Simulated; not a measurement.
# SnS: phonon dispersion

SnS, cubic, space group Fm3̄m (No. 225), a = 5.739 Å. The plot shows phonons computed with PBEsol from force constants that density-functional perturbation theory gave on 4 × 4 × 4 wavevectors (a plane-wave cutoff of 420 eV and 8 × 8 × 8 k-points), at the computed lattice constants. The density of states beside it is slightly smoothed.

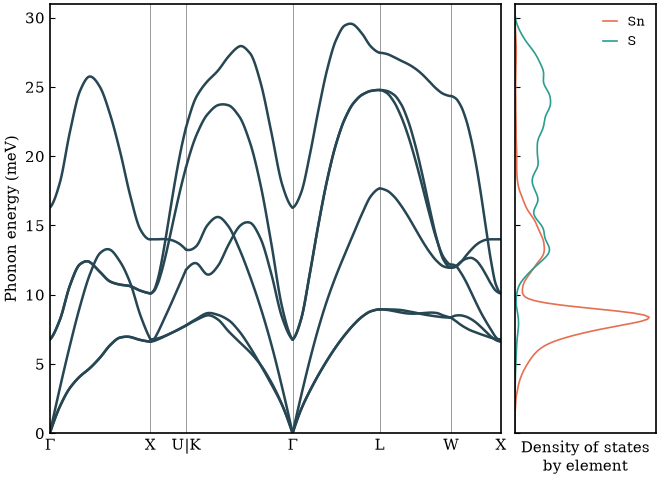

The highest frequency on these lines is 29.5 meV, between L and Γ, about 30 % of the way from L. In the lowest 30 % of the frequency range Sn has 96 % of the density of states, in the highest quarter S has 96 %. The density of states peaks near 8.4 meV; half of all modes lie below 13.8 meV. The zero-point energy comes to 22.2 meV per atom. Close to Γ the long-range electric field of the longitudinal optical vibrations matters: towards X the highest mode starts at 16.3 meV, while without that field no zone-centre mode would lie above 6.8 meV.

| point | frequencies (meV) |
| --- | --- |
| Γ | 0.0 (3×), 6.8 (2×), 16.3 |
| X | 6.6 (2×), 6.8, 10.1 (2×), 14.0 |
| U, K | 7.8 (2×), 11.8, 13.3, 19.2, 22.0 |
| L | 8.9 (2×), 17.7, 24.8 (2×), 27.5 |
| W | 8.3 (2×), 12.0 (2×), 12.2, 24.3 |

The lowest polar modes of SnS at the zone centre depend strongly on volume, functional and k-points, so their values here are no measure of the real ones.

The run (DFPT phonons, PBEsol, SnS, 2 atoms, k-mesh 8×8×8, cutoff 420 eV, q-mesh 4×4×4) took 83 s on 4 threads of AMD EPYC 7R43 (Zen 3), shared host.
